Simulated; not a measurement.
**CH6FOSbSi: a spread of methods and bases**

How do the results and run time of CH6FOSbSi respond when the settings are drawn wide?

Method: the settings change from run to run; program: unnamed code, Gaussian basis.

## (1) The molecule

The geometry comes from an earlier relaxation with PBE0-D4 in a triple-zeta def2 set; it is a stationary point, not always the lowest conformer. Sb takes a core potential in def2 sets; no spin-orbit term is included.

SMILES `C[O][Sb]([F])[SiH3]`, 11 atoms, charge 0, spin multiplicity 1.

Atoms are counted from 1 here; the program's logs count them from 0.

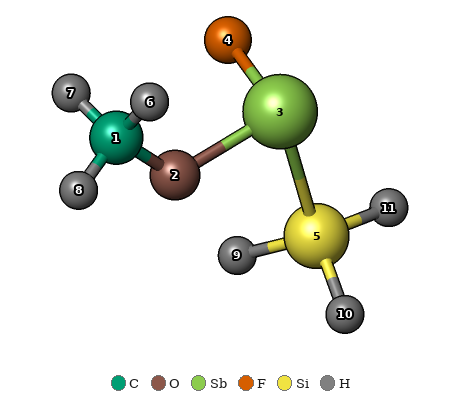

The geometry (carbon teal, oxygen brown, antimony green, fluorine orange, silicon yellow, hydrogen grey); atoms are numbered from 1 in the order of the file.

## (2) r2SCAN50/ANO-RCC-VTZP

This run has multiplicity 3, D4 dispersion.

The input, in.yaml:

```yaml
crystal:
  periodic: [false, false, false]
  atoms:
    - {symbol: C, position_ang: [-0.530202, 1.655879, -1.476747]}
    - {symbol: O, position_ang: [-0.198830, 0.844017, -0.370683]}
    - {symbol: Sb, position_ang: [0.907610, -0.742557, -0.631251]}
    - {symbol: F, position_ang: [-0.505795, -1.941419, -1.165996]}
    - {symbol: Si, position_ang: [0.605144, -1.306018, 1.889599]}
    - {symbol: H, position_ang: [0.296963, 1.754393, -2.192522]}
    - {symbol: H, position_ang: [-1.401071, 1.258655, -2.008617]}
    - {symbol: H, position_ang: [-0.775935, 2.653344, -1.103899]}
    - {symbol: H, position_ang: [-0.835483, -1.204528, 2.227762]}
    - {symbol: H, position_ang: [1.400024, -0.346008, 2.701563]}
    - {symbol: H, position_ang: [1.103074, -2.682858, 2.151489]}
basis:
  gaussian: {orbitals: ANO-RCC-VTZP}
magnetization: {spin_polarized: true, initial_magnetization: 2}
hamiltonian: {xc: {name: r2SCAN50}, dispersion: d4}
output: {forces: true}
```

Run with:

```sh
dft run in.yaml --threads 4 --pin off --events-out ev --progress --plain --max-ram 11315MiB
```

Standard output (excerpt; [...] marks lines left out):

```text
Functional definition: r2SCAN50
  name "r2SCAN50"
  cite "Bursch, Neugebauer, Ehlert & Grimme, J. Chem. Phys. 156, 134105 (2022) doi:10.1063/5.0086040"
  cite "Furness, Kaplan, Ning, Perdew & Sun, J. Phys. Chem. Lett. 11, 8208 (2020) doi:10.1021/acs.jpclett.0c02405"
  cite "Furness, Kaplan, Ning, Perdew & Sun, J. Phys. Chem. Lett. 11, 9248 (2020) doi:10.1021/acs.jpclett.0c03077"
  parent r2scan
[...]
2369 factors; their error is unknown
[...]
mean field -190141.00939066 eV, -6987.5532129016 hartree, gradient 3.4e-6 eV, S^2 2.016026; 2 other end points of the search recorded, 0 dependent functions left out
[...]
reference -190141.00941690 eV, -6987.5532138661 hartree; 48, 46 occupied and 228, 230 virtual orbitals, 2369 factors
Total energy: -190141.09396761 eV, -6987.5563210473 hartree
Relativity: scalar
Atom 0 at    -0.530202     1.655879    -1.476747 Å, force    -0.306133     0.081658     0.045232 eV/Å
Atom 1 at    -0.198830     0.844017    -0.370683 Å, force     0.299641    -0.297989    -1.101865 eV/Å
Atom 2 at     0.907610    -0.742557    -0.631251 Å, force     0.887394     1.172804     0.831733 eV/Å
Atom 3 at    -0.505795    -1.941419    -1.165996 Å, force    -1.056820    -0.316256    -0.152042 eV/Å
Atom 4 at     0.605144    -1.306018     1.889599 Å, force     0.067641    -0.629360     0.761240 eV/Å
Atom 5 at     0.296963     1.754393    -2.192522 Å, force    -0.281548     0.003214     0.330614 eV/Å
Atom 6 at    -1.401071     1.258655    -2.008617 Å, force     0.306297     0.090115     0.170525 eV/Å
Atom 7 at    -0.775935     2.653344    -1.103899 Å, force     0.102712    -0.350296    -0.125555 eV/Å
Atom 8 at    -0.835483    -1.204528     2.227762 Å, force     0.173688     0.069363    -0.213646 eV/Å
Atom 9 at     1.400024    -0.346008     2.701563 Å, force    -0.172578    -0.079272    -0.382452 eV/Å
Atom 10 at     1.103074    -2.682858     2.151489 Å, force    -0.020296     0.256021    -0.163783 eV/Å
Dipole moment:     0.381905     0.283297     0.188295 e Å
```

Wall time 71 s (4 threads of Intel Xeon Platinum 8488C, shared host); peak memory 2.9 GiB.

Largest force 1.690 eV/Å, dipole 2.46 D, ⟨S²⟩ 2.016.

## (3) B97/def2-SVPD

This run has the search for lower states set to full.

Edit in.yaml of step 2 so:

```diff
@@ -15,5 +15,4 @@
 basis:
-  gaussian: {orbitals: ANO-RCC-VTZP}
-magnetization: {spin_polarized: true, initial_magnetization: 2}
-hamiltonian: {xc: {name: r2SCAN50}, dispersion: d4}
-output: {forces: true}
+  gaussian: {orbitals: def2-SVPD}
+hamiltonian: {xc: {name: B97}}
+scf: {lower_state_search: full}
```

The command is unchanged.

Standard output (excerpt; [...] marks lines left out):

```text
Functional definition: B97
  name "B97"
  cite "Becke, J. Chem. Phys. 107, 8554 (1997) doi:10.1063/1.475007"
[...]
      + integral(e_c_pw_opposite_spin*poly(b97_u_opposite, cos0, cos1, cos2))
1556 factors; their error is unknown
[...]
mean field -20305.68671242 eV, -746.2202229925 hartree, gradient 2.6e-5 eV, S^2 0.000000; 0 other end points of the search recorded, 0 dependent functions left out
reference -20305.68674511 eV, -746.2202241942 hartree; 33, 33 occupied and 137, 137 virtual orbitals, 1556 factors
Total energy: -20305.68674511 eV, -746.2202241942 hartree
```

Run time: 3.5 s. Hardware: 4 threads of Intel Xeon Platinum 8488C, shared host; peak memory 0.53 GiB.

## (4) r2SCAN/def2-TZVP

Set apart from the defaults: coordinates scaled by 0.92, D3(BJ) dispersion, relativity set to scalar.

The input, in.yaml:

```yaml
crystal:
  periodic: [false, false, false]
  atoms:
    - {symbol: C, position_ang: [-0.487786, 1.523409, -1.358607]}
    - {symbol: O, position_ang: [-0.182924, 0.776495, -0.341028]}
    - {symbol: Sb, position_ang: [0.835001, -0.683153, -0.580751]}
    - {symbol: F, position_ang: [-0.465331, -1.786106, -1.072716]}
    - {symbol: Si, position_ang: [0.556733, -1.201536, 1.738432]}
    - {symbol: H, position_ang: [0.273206, 1.614041, -2.017120]}
    - {symbol: H, position_ang: [-1.288985, 1.157962, -1.847928]}
    - {symbol: H, position_ang: [-0.713860, 2.441077, -1.015587]}
    - {symbol: H, position_ang: [-0.768644, -1.108166, 2.049541]}
    - {symbol: H, position_ang: [1.288022, -0.318327, 2.485438]}
    - {symbol: H, position_ang: [1.014828, -2.468229, 1.979369]}
basis:
  gaussian: {orbitals: def2-TZVP}
hamiltonian: {xc: {name: r2SCAN}, dispersion: d3bj, pseudopotentials: {relativity: scalar}}
```

Same command.

Standard output (excerpt; [...] marks lines left out):

```text
Warning: the engine holds no damping parameters fitted to this dispersion correction and functional, so the run takes those fitted to r2scan beside the three-body term, which d3bj leaves out (hamiltonian.dispersion, under Limitations)
Functional definition: r2SCAN
  name "r2SCAN"
  cite "Furness, Kaplan, Ning, Perdew & Sun, J. Phys. Chem. Lett. 11, 8208 (2020) doi:10.1021/acs.jpclett.0c02405"
  cite "Furness, Kaplan, Ning, Perdew & Sun, J. Phys. Chem. Lett. 11, 9248 (2020) doi:10.1021/acs.jpclett.0c03077"
  parent r2scan
[...]
1386 factors; their error is unknown
[...]
mean field -20333.14437095 eV, -747.2292733323 hartree, gradient 9.1e-6 eV, S^2 0.000000; 0 other end points of the search recorded, 0 dependent functions left out
reference -20333.14438549 eV, -747.2292738666 hartree; 33, 33 occupied and 183, 183 virtual orbitals, 1386 factors
Total energy: -20333.21897799 eV, -747.2320150902 hartree
Relativity: scalar
```

Run time: 2.2 s. Hardware: 4 threads of Intel Xeon Platinum 8488C, shared host; peak memory 0.53 GiB.

## (5) B2PLYP/def2-mTZVPP

Set apart from the defaults: a grid of angular degree 23, relativity set to scalar.

The input, in.yaml:

```yaml
crystal:
  periodic: [false, false, false]
  atoms:
    - {symbol: C, position_ang: [-0.530202, 1.655879, -1.476747]}
    - {symbol: O, position_ang: [-0.198830, 0.844017, -0.370683]}
    - {symbol: Sb, position_ang: [0.907610, -0.742557, -0.631251]}
    - {symbol: F, position_ang: [-0.505795, -1.941419, -1.165996]}
    - {symbol: Si, position_ang: [0.605144, -1.306018, 1.889599]}
    - {symbol: H, position_ang: [0.296963, 1.754393, -2.192522]}
    - {symbol: H, position_ang: [-1.401071, 1.258655, -2.008617]}
    - {symbol: H, position_ang: [-0.775935, 2.653344, -1.103899]}
    - {symbol: H, position_ang: [-0.835483, -1.204528, 2.227762]}
    - {symbol: H, position_ang: [1.400024, -0.346008, 2.701563]}
    - {symbol: H, position_ang: [1.103074, -2.682858, 2.151489]}
basis:
  gaussian: {orbitals: def2-mTZVPP, final_grid: {core_spheres: 8, valence_spheres: 7, degree: 23}}
hamiltonian: {xc: {name: B2PLYP}, pseudopotentials: {relativity: scalar}}
```

Launched as before.

Standard output (excerpt; [...] marks lines left out):

```text
Functional definition: B2PLYP
  name "B2PLYP"
  cite "Grimme, J. Chem. Phys. 124, 034108 (2006) doi:10.1063/1.2148954"
  cite "Becke, Phys. Rev. A 38, 3098 (1988) doi:10.1103/PhysRevA.38.3098"
  cite "Lee, Yang & Parr, Phys. Rev. B 37, 785 (1988) doi:10.1103/PhysRevB.37.785"
[...]
1557 factors; integrals over basis functions are off by at most 1.3e-3 eV
[...]
mean field -20312.96113308 eV, -746.4875530210 hartree, gradient 4.6e-6 eV, S^2 0.000000; 0 other end points of the search recorded, 0 dependent functions left out
12 core orbitals not correlated: weight in the atoms' cores, before any rotation towards them, 1.000 or more for the frozen orbitals, at most 0.000 for the correlated occupied ones
reference -20312.96132686 eV, -746.4875601425 hartree; 21, 21 occupied and 127, 127 virtual orbitals, 1557 factors
second order -28.32453963 eV of doubles, -0.00000000 eV of singles
Total energy: -20320.60895256 eV, -746.7686052033 hartree
Relativity: scalar
```

Wall time 2 s (4 threads of Intel Xeon Platinum 8488C, shared host); peak memory 0.53 GiB.

## (6) B2PLYP/def2-mTZVP

Set apart from the defaults: coordinates scaled by 0.96, high accuracy.

The input, in.yaml:

```yaml
crystal:
  periodic: [false, false, false]
  atoms:
    - {symbol: C, position_ang: [-0.508994, 1.589644, -1.417677]}
    - {symbol: O, position_ang: [-0.190877, 0.810256, -0.355856]}
    - {symbol: Sb, position_ang: [0.871306, -0.712855, -0.606001]}
    - {symbol: F, position_ang: [-0.485563, -1.863762, -1.119356]}
    - {symbol: Si, position_ang: [0.580939, -1.253777, 1.814016]}
    - {symbol: H, position_ang: [0.285084, 1.684217, -2.104821]}
    - {symbol: H, position_ang: [-1.345028, 1.208309, -1.928273]}
    - {symbol: H, position_ang: [-0.744898, 2.547210, -1.059743]}
    - {symbol: H, position_ang: [-0.802063, -1.156347, 2.138652]}
    - {symbol: H, position_ang: [1.344023, -0.332167, 2.593501]}
    - {symbol: H, position_ang: [1.058951, -2.575544, 2.065429]}
basis:
  gaussian: {orbitals: def2-mTZVP}
hamiltonian: {xc: {name: B2PLYP}}
accuracy: high
output: {forces: true}
```

The command is unchanged.

Standard output (excerpt; [...] marks lines left out):

```text
Functional definition: B2PLYP
  name "B2PLYP"
  cite "Grimme, J. Chem. Phys. 124, 034108 (2006) doi:10.1063/1.2148954"
  cite "Becke, Phys. Rev. A 38, 3098 (1988) doi:10.1103/PhysRevA.38.3098"
  cite "Lee, Yang & Parr, Phys. Rev. B 37, 785 (1988) doi:10.1103/PhysRevB.37.785"
[...]
2893 factors; integrals over basis functions are off by at most 1.6e-8 eV
[...]
mean field -20293.34262752 eV, -745.7665862397 hartree, gradient 4.5e-8 eV, S^2 0.000000; 0 other end points of the search recorded, 0 dependent functions left out
12 core orbitals not correlated: weight in the atoms' cores, before any rotation towards them, 1.000 or more for the frozen orbitals, at most 0.000 for the correlated occupied ones
reference -20293.34265899 eV, -745.7665873961 hartree; 21, 21 occupied and 105, 105 virtual orbitals, 2893 factors
second order -25.62550061 eV of doubles, -0.00000000 eV of singles
[...]
Atom 1 at    -0.190877     0.810256    -0.355856 Å, force    -0.773839     0.426139     2.494104 eV/Å
Atom 2 at     0.871306    -0.712855    -0.606001 Å, force     4.074885    -0.334260    -0.450395 eV/Å
Atom 3 at    -0.485563    -1.863762    -1.119356 Å, force    -2.275923    -1.908668    -0.902461 eV/Å
Atom 4 at     0.580939    -1.253777     1.814016 Å, force     0.064563    -0.051512     0.122012 eV/Å
Atom 5 at     0.285084     1.684217    -2.104821 Å, force     1.147837     0.200214    -1.083054 eV/Å
Atom 6 at    -1.345028     1.208309    -1.928273 Å, force    -1.279701    -0.488682    -0.855735 eV/Å
Atom 7 at    -0.744898     2.547210    -1.059743 Å, force    -0.406299     1.521765     0.404864 eV/Å
Atom 8 at    -0.802063    -1.156347     2.138652 Å, force    -1.116457     0.079626     0.259330 eV/Å
Atom 9 at     1.344023    -0.332167     2.593501 Å, force     0.599083     0.727739     0.625423 eV/Å
Atom 10 at     1.058951    -2.575544     2.065429 Å, force     0.373195    -1.047687     0.217350 eV/Å
Dipole moment:     0.347065     0.247179     0.001578 e Å
```

Wall time 14 s (4 threads of Intel Xeon Platinum 8488C, shared host); peak memory 0.75 GiB.

Largest force 4.113 eV/Å, dipole 2.05 D.

(Part 1 of 2 ends here.)
